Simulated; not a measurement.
# Which transitions make the dielectric constant of PbTe?

PbTe in the cubic space group Fm3̄m; a = 6.462 Å. The run used PBE, from independent transitions between the bands, on a mesh of 8 × 8 × 8 k-points, with Gaussian lines of 0.17 eV full width.

By the Kramers–Kronig relation, ε₂ at all energies fixes ε₁ at zero, which with the ions held still is ε∞.

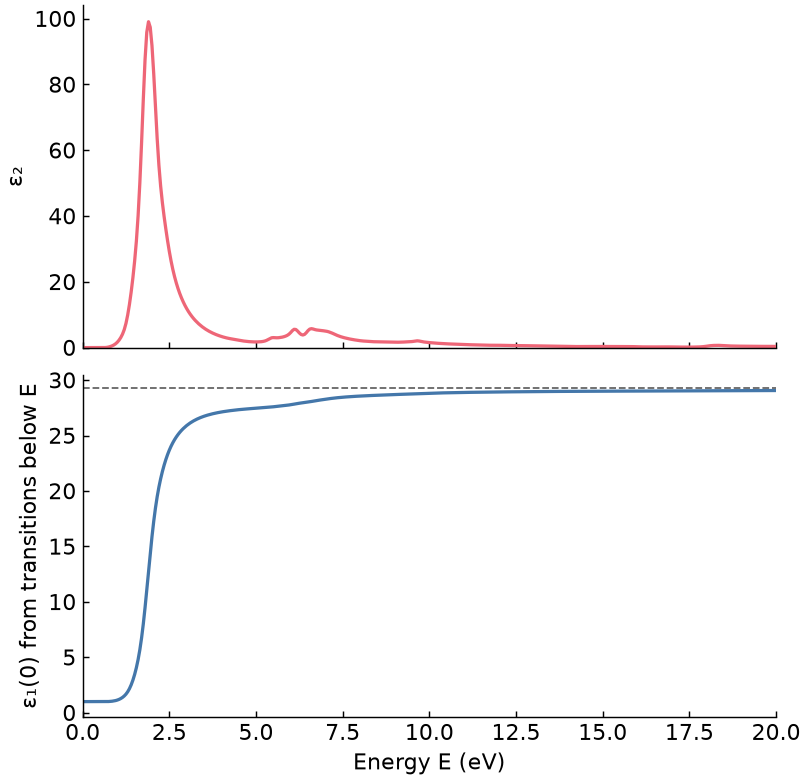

The lower curve adds up the transitions by ε₁(0) = 1 + (2/π) ∫ ε₂(E)/E dE, from zero to the energy on the axis. The dashed line marks where the run's own curve of ε₁ starts, 29.30. Half of what exceeds 1 is reached at 2.0 eV; transitions above 8 eV add 0.74. The integral ends at 29.06, within one per cent of that line. Weighted with E instead of 1/E, the same integral counts electrons: up to 20 eV it comes to 11.3 electrons for each PbTe.

Local fields, left out here, as a rule lower ε∞. PBE as a rule gives too small a gap, while the missing spin–orbit coupling, sizeable for Pb and Te, as a rule widens it.

Values given without a source come from calculations.

Measured cost: 24 s on 4 threads of Arm Neoverse V2, shared host (SCF and optical response, PBE, TePb, 2 atoms, k-mesh 6×6×6, cutoff 420 eV, dense mesh 8×8×8).
